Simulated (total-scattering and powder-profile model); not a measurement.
# Distances between atoms in Cu₃SbS₄: the function G(r)

Cu₃SbS₄, tetragonal, space group I4̄2m (No. 121), a = 5.391 Å and c = 10.763 Å. G(r) = 4πr(ρ(r) − ρ₀) was simulated for X-rays from the atoms' positions and thermal motion, cut at Q = 24 Å⁻¹ as a measurement would be.

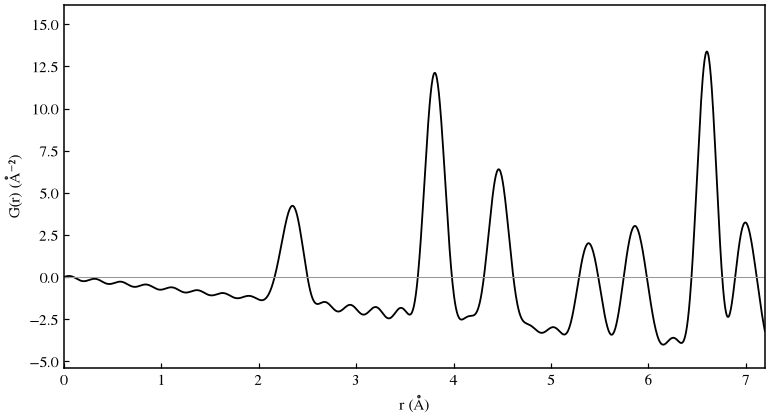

Cu–S pairs make the first peak, at 2.35 Å. In the structure Cu has on average four S neighbours at 2.32 Å. Sb–S pairs at 2.38 Å lie under the same peak or beside it. Next come S–S pairs at 3.75 to 3.90 Å, Cu–Cu pairs at 3.81 Å and Cu–Sb pairs at 3.81 Å. With X-rays a pair counts by the product of its electrons: Sb–Sb weighs 10 times as much as S–S. Below the first distance there are no pairs, so G(r) falls along −4πρ₀r, here with ρ₀ = 0.051 atoms/Å³; the ripples on that line and between the peaks come from the cut at Q = 24 Å⁻¹.
